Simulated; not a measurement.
**C₃H₄OSi: single points with varied inputs**

Aim: run C₃H₄OSi under a spread of inputs, and see what each costs and gives.

The runs use an electronic-structure code, Gaussian basis; the settings change from run to run.

## Step 1: The geometry

An earlier PBE0-D4 in a triple-zeta def2 set relaxation fixed the geometry.

9 atoms, charge 0, spin multiplicity 1.

Atoms are counted from 1 here; the program's logs count them from 0.

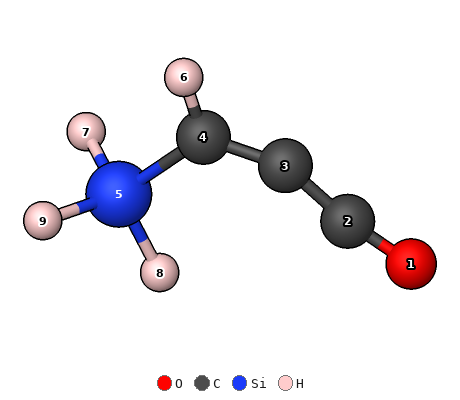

The geometry (oxygen red, carbon dark grey, silicon blue, hydrogen pink); atoms are numbered from 1 in the order of the file.

## Step 2: SVWN5/def2-mTZVP

Options: density fitting with cc-pVTZ-jkfit.

in.yaml

```yaml
crystal:
  periodic: [false, false, false]
  atoms:
    - {symbol: O, position_ang: [2.002505, -2.650211, -0.571368]}
    - {symbol: C, position_ang: [1.611517, -1.562477, -0.426829]}
    - {symbol: C, position_ang: [1.384770, -0.296492, -0.305811]}
    - {symbol: C, position_ang: [0.570953, 0.720775, -0.077166]}
    - {symbol: Si, position_ang: [-1.261188, 0.528667, 0.293844]}
    - {symbol: H, position_ang: [0.986474, 1.731734, -0.104060]}
    - {symbol: H, position_ang: [-2.046408, 1.280927, -0.720981]}
    - {symbol: H, position_ang: [-1.609089, -0.911315, 0.264229]}
    - {symbol: H, position_ang: [-1.551133, 1.111992, 1.631044]}
basis:
  gaussian: {orbitals: def2-mTZVP, fitting: {mean_field: cc-pVTZ-jkfit}}
hamiltonian: {xc: {name: SVWN5}}
output: {forces: true}
```

Command:

```
> dft run in.yaml --threads 2 --pin off --events-out ev --progress --plain --max-ram 4352MiB
```

The program printed:

```text
Functional definition: SVWN5
  name "SVWN5"
  cite "Dirac, Proc. Camb. Phil. Soc. 26, 376 (1930) doi:10.1017/S0305004100016108"
  cite "Slater, Phys. Rev. 81, 385 (1951) doi:10.1103/PhysRev.81.385"
  cite "Vosko, Wilk & Nusair, Can. J. Phys. 58, 1200 (1980) doi:10.1139/p80-159"
  exchange = slater_x
  correlation = vwn5_c
557 factors; integrals over basis functions are off by at most 2.1e-1 eV
mean field evaluation 1: about -13015.8992 eV, gradient 6.2e1 eV
mean field evaluation 2: about -12998.8546 eV, gradient 9.7e1 eV
mean field evaluation 4: about -13024.1398 eV, gradient 1.8e1 eV
mean field evaluation 8: about -13024.7587 eV, gradient 2.0e-1 eV
mean field evaluation 16: about -13024.7607 eV, gradient 1.7e-4 eV
mean field -13024.76072015 eV, -478.6511279655 hartree, gradient 8.1e-6 eV, S^2 0.000000; 0 other end points of the search recorded, 0 dependent functions left out
the calculation of the forces begins
reference -13024.76075940 eV, -478.6511294079 hartree; 22, 22 occupied and 93, 93 virtual orbitals, 557 factors
Total energy: -13024.76075940 eV, -478.6511294079 hartree
Atom 0 at     2.002505    -2.650211    -0.571368 Å, force     0.353810    -1.023301    -0.133280 eV/Å
Atom 1 at     1.611517    -1.562477    -0.426829 Å, force    -0.316951     1.072513     0.127793 eV/Å
Atom 2 at     1.384770    -0.296492    -0.305811 Å, force     0.019575    -0.162776    -0.013458 eV/Å
Atom 3 at     0.570953     0.720775    -0.077166 Å, force    -0.234521    -0.300145     0.032171 eV/Å
Atom 4 at    -1.261188     0.528667     0.293844 Å, force     0.290099     0.076726    -0.057922 eV/Å
Atom 5 at     0.986474     1.731734    -0.104060 Å, force     0.089273     0.353460     0.002344 eV/Å
Atom 6 at    -2.046408     1.280927    -0.720981 Å, force    -0.114887     0.105209    -0.127439 eV/Å
Atom 7 at    -1.609089    -0.911315     0.264229 Å, force    -0.035722    -0.205759    -0.006318 eV/Å
Atom 8 at    -1.551133     1.111992     1.631044 Å, force    -0.050676     0.084074     0.176108 eV/Å
Dipole moment:    -0.318647     0.388053     0.089073 e Å
```

Wall time 0.8 s (2 threads of Arm Neoverse V2, shared host).

Largest force 1.126 eV/Å, dipole 2.45 D.

## Step 3: r2SCAN/def2-mTZVP

Options: multiplicity 3, D4 dispersion, the search for lower states set to off.

in.yaml, as its differences from that of step 2:

```diff
@@ -13,4 +13,6 @@
 basis:
-  gaussian: {orbitals: def2-mTZVP, fitting: {mean_field: cc-pVTZ-jkfit}}
-hamiltonian: {xc: {name: SVWN5}}
+  gaussian: {orbitals: def2-mTZVP}
+magnetization: {spin_polarized: true, initial_magnetization: 2}
+hamiltonian: {xc: {name: r2SCAN}, dispersion: d4}
+scf: {lower_state_search: off}
 output: {forces: true}
```

Launched as before.

The program printed:

```text
Functional definition: r2SCAN
  name "r2SCAN"
  cite "Furness, Kaplan, Ning, Perdew & Sun, J. Phys. Chem. Lett. 11, 8208 (2020) doi:10.1021/acs.jpclett.0c02405"
  cite "Furness, Kaplan, Ning, Perdew & Sun, J. Phys. Chem. Lett. 11, 9248 (2020) doi:10.1021/acs.jpclett.0c03077"
  parent r2scan
  parameter k0 = 0.174
  parameter k1 = 0.065
  parameter a1 = 4.9479
  exchange = r2scan_x(k0 = k0, k1 = k1, a1 = a1)
  correlation = r2scan_c
these checks for a lower state are left out or cut short: stability, starts, cluster_reference, orbital_swaps, neighbouring_geometries, increment
1094 factors; their error is unknown
mean field evaluation 1: about -13088.3126 eV, gradient 3.9e1 eV
mean field evaluation 2: about -13080.9288 eV, gradient 5.1e1 eV
mean field evaluation 4: about -13094.8242 eV, gradient 8.4e0 eV
mean field evaluation 8: about -13095.1125 eV, gradient 1.4e-1 eV
mean field evaluation 16: about -13095.0981 eV, gradient 7.8e-4 eV
mean field -13095.09805541 eV, -481.2359773600 hartree, gradient 6.6e-6 eV, S^2 2.012784; 0 other end points of the search recorded, 0 dependent functions left out
the calculation of the forces begins
reference -13095.09806944 eV, -481.2359778757 hartree; 23, 21 occupied and 92, 94 virtual orbitals, 1094 factors
Total energy: -13095.14319116 eV, -481.2376360684 hartree
Atom 0 at     2.002505    -2.650211    -0.571368 Å, force     0.452335    -1.988247    -0.210250 eV/Å
Atom 1 at     1.611517    -1.562477    -0.426829 Å, force     0.313122     1.761764     0.037897 eV/Å
Atom 2 at     1.384770    -0.296492    -0.305811 Å, force    -0.229447    -1.446847    -0.036353 eV/Å
Atom 3 at     0.570953     0.720775    -0.077166 Å, force    -0.614459     1.606782     0.216745 eV/Å
Atom 4 at    -1.261188     0.528667     0.293844 Å, force     0.447183     0.200209    -0.076526 eV/Å
Atom 5 at     0.986474     1.731734    -0.104060 Å, force    -0.183062    -0.017760     0.036906 eV/Å
Atom 6 at    -2.046408     1.280927    -0.720981 Å, force    -0.078630    -0.029167    -0.005541 eV/Å
Atom 7 at    -1.609089    -0.911315     0.264229 Å, force    -0.030670    -0.053935     0.003042 eV/Å
Atom 8 at    -1.551133     1.111992     1.631044 Å, force    -0.076372    -0.032800     0.034081 eV/Å
Dipole moment:    -0.147312     0.314868     0.048798 e Å
Checks for a lower state left out: stability, starts, cluster_reference, orbital_swaps, neighbouring_geometries, increment
```

Wall time 3.5 s (2 threads of Arm Neoverse V2, shared host).

Largest force 2.050 eV/Å, dipole 1.69 D, ⟨S²⟩ 2.013.

## Step 4: PBE0/x2c-TZVPPall

Options: atoms shaken by 0.08 Å, a point charge of 1.00 e beside it, relativity set to none, the search for lower states set to full.

in.yaml

```yaml
crystal:
  periodic: [false, false, false]
  atoms:
    - {symbol: O, position_ang: [2.103617, -2.706588, -0.613874]}
    - {symbol: C, position_ang: [1.558295, -1.621388, -0.498201]}
    - {symbol: C, position_ang: [1.474854, -0.329465, -0.251303]}
    - {symbol: C, position_ang: [0.663509, 0.707021, -0.050428]}
    - {symbol: Si, position_ang: [-1.281660, 0.515015, 0.376414]}
    - {symbol: H, position_ang: [0.890083, 1.721772, -0.219067]}
    - {symbol: H, position_ang: [-2.014286, 1.141363, -0.788786]}
    - {symbol: H, position_ang: [-1.612722, -0.864831, 0.331750]}
    - {symbol: H, position_ang: [-1.619512, 1.169435, 1.516324]}
basis:
  gaussian: {orbitals: x2c-TZVPPall, point_charges: [{charge: 1.00, position_ang: [6.253, -0.497, 0.987]}]}
hamiltonian: {xc: {name: PBE0}, pseudopotentials: {relativity: none}}
scf: {lower_state_search: full}
```

Launched as before.

The program printed:

```text
Functional definition: PBE0
  name "PBE0"
  cite "Adamo & Barone, J. Chem. Phys. 110, 6158 (1999) doi:10.1063/1.478522"
  cite "Perdew, Burke & Ernzerhof, Phys. Rev. Lett. 77, 3865 (1996) doi:10.1103/PhysRevLett.77.3865"
  parent pbe
  parameter a = 0.25
  parameter kappa = 0.804
  parameter beta = 0.06672455060314922
  exchange = (1 - a)*pbe_x(kappa = kappa, mu = beta*pi^2/3) + a*exact_x
  correlation = pbe_c(beta = beta)
1229 factors; their error is unknown
mean field evaluation 1: about -13083.1545 eV, gradient 4.8e1 eV
mean field evaluation 2: about -13080.3475 eV, gradient 6.0e1 eV
mean field evaluation 4: about -13088.1007 eV, gradient 4.0e0 eV
mean field evaluation 8: about -13088.1428 eV, gradient 2.7e-1 eV
mean field evaluation 16: about -13088.1705 eV, gradient 2.1e-4 eV
mean field -13088.17054276 eV, -480.9813959656 hartree, gradient 1.7e-5 eV, S^2 0.000000; 0 other end points of the search recorded, 0 dependent functions left out
reference -13088.17057470 eV, -480.9813971397 hartree; 22, 22 occupied and 200, 200 virtual orbitals, 1229 factors
WARN: the results are in doubt because the basis set is contracted for relativity, which is off
Total energy: -13088.17057470 eV, -480.9813971397 hartree
In doubt: the basis set is contracted for relativity, which is off
```

It took 2.9 s on 2 threads of Arm Neoverse V2, shared host.

## Step 5: revPBE/6-31++G**

Options: D4 dispersion.

in.yaml

```yaml
crystal:
  periodic: [false, false, false]
  atoms:
    - {symbol: O, position_ang: [2.002505, -2.650211, -0.571368]}
    - {symbol: C, position_ang: [1.611517, -1.562477, -0.426829]}
    - {symbol: C, position_ang: [1.384770, -0.296492, -0.305811]}
    - {symbol: C, position_ang: [0.570953, 0.720775, -0.077166]}
    - {symbol: Si, position_ang: [-1.261188, 0.528667, 0.293844]}
    - {symbol: H, position_ang: [0.986474, 1.731734, -0.104060]}
    - {symbol: H, position_ang: [-2.046408, 1.280927, -0.720981]}
    - {symbol: H, position_ang: [-1.609089, -0.911315, 0.264229]}
    - {symbol: H, position_ang: [-1.551133, 1.111992, 1.631044]}
basis:
  gaussian: {orbitals: "6-31++G**"}
hamiltonian: {xc: {name: revPBE}, dispersion: d4}
output: {forces: true}
```

The command is unchanged.

The program printed:

```text
Functional definition: revPBE
  name "revPBE"
  cite "Zhang & Yang, Phys. Rev. Lett. 80, 890 (1998) doi:10.1103/PhysRevLett.80.890"
  cite "Perdew, Burke & Ernzerhof, Phys. Rev. Lett. 77, 3865 (1996) doi:10.1103/PhysRevLett.77.3865"
  parameter kappa = 1.245
  parameter beta = 0.06672455060314922
  exchange = pbe_x(kappa = kappa, mu = beta*pi^2/3)
  correlation = pbe_c(beta = beta)
1201 factors; their error is unknown
mean field evaluation 1: about -13086.2358 eV, gradient 5.8e1 eV
mean field evaluation 2: about -13064.9733 eV, gradient 1.0e2 eV
mean field evaluation 4: about -13094.6401 eV, gradient 1.7e1 eV
mean field evaluation 8: about -13095.2024 eV, gradient 1.5e-1 eV
mean field evaluation 16: about -13095.1387 eV, gradient 3.2e-4 eV
mean field -13095.13865888 eV, -481.2374695101 hartree, gradient 2.9e-5 eV, S^2 0.000000; 0 other end points of the search recorded, 0 dependent functions left out
the calculation of the forces begins
reference -13095.13876905 eV, -481.2374735586 hartree; 22, 22 occupied and 101, 101 virtual orbitals, 1201 factors
Total energy: -13095.69467900 eV, -481.2579028727 hartree
Atom 0 at     2.002505    -2.650211    -0.571368 Å, force     1.026121    -2.765525    -0.374342 eV/Å
Atom 1 at     1.611517    -1.562477    -0.426829 Å, force    -0.845622     1.502057     0.262450 eV/Å
Atom 2 at     1.384770    -0.296492    -0.305811 Å, force     0.710340     0.259468    -0.132283 eV/Å
Atom 3 at     0.570953     0.720775    -0.077166 Å, force    -0.550321     0.628047     0.151262 eV/Å
Atom 4 at    -1.261188     0.528667     0.293844 Å, force    -0.167745     0.030521     0.035247 eV/Å
Atom 5 at     0.986474     1.731734    -0.104060 Å, force     0.106074     0.355518    -0.001061 eV/Å
Atom 6 at    -2.046408     1.280927    -0.720981 Å, force    -0.148426     0.122085    -0.160207 eV/Å
Atom 7 at    -1.609089    -0.911315     0.264229 Å, force    -0.062599    -0.227341    -0.002476 eV/Å
Atom 8 at    -1.551133     1.111992     1.631044 Å, force    -0.067823     0.095169     0.221410 eV/Å
Dipole moment:    -0.299158     0.375036     0.084195 e Å
```

Run time: 1.9 s. Hardware: 2 threads of Arm Neoverse V2, shared host.

Largest force 2.973 eV/Å, dipole 2.34 D.

## Step 6: SVWN5/pcseg-2

This run has the search for lower states set to off.

in.yaml, as its differences from that of step 5:

```diff
@@ -13,4 +13,4 @@
 basis:
-  gaussian: {orbitals: "6-31++G**"}
-hamiltonian: {xc: {name: revPBE}, dispersion: d4}
-output: {forces: true}
+  gaussian: {orbitals: pcseg-2}
+hamiltonian: {xc: {name: SVWN5}}
+scf: {lower_state_search: off}
```

The command is unchanged.

The program printed:

```text
Functional definition: SVWN5
  name "SVWN5"
  cite "Dirac, Proc. Camb. Phil. Soc. 26, 376 (1930) doi:10.1017/S0305004100016108"
  cite "Slater, Phys. Rev. 81, 385 (1951) doi:10.1103/PhysRev.81.385"
  cite "Vosko, Wilk & Nusair, Can. J. Phys. 58, 1200 (1980) doi:10.1139/p80-159"
  exchange = slater_x
  correlation = vwn5_c
these checks for a lower state are left out or cut short: stability, starts, cluster_reference, orbital_swaps, neighbouring_geometries, increment
1100 factors; their error is unknown
mean field evaluation 1: about -13015.8102 eV, gradient 6.4e1 eV
mean field evaluation 2: about -12995.1804 eV, gradient 1.0e2 eV
mean field evaluation 4: about -13024.8574 eV, gradient 1.9e1 eV
mean field evaluation 8: about -13025.5232 eV, gradient 2.4e-1 eV
mean field evaluation 16: about -13025.4632 eV, gradient 7.1e-4 eV
mean field -13025.46322522 eV, -478.6769445506 hartree, gradient 8.3e-6 eV, S^2 0.000000; 0 other end points of the search recorded, 0 dependent functions left out
reference -13025.46327446 eV, -478.6769463604 hartree; 22, 22 occupied and 188, 188 virtual orbitals, 1100 factors
Total energy: -13025.46327446 eV, -478.6769463604 hartree
Checks for a lower state left out: stability, starts, cluster_reference, orbital_swaps, neighbouring_geometries, increment
```

It took 0.95 s on 2 threads of Arm Neoverse V2, shared host.

(Continued in part 2 of 2.)
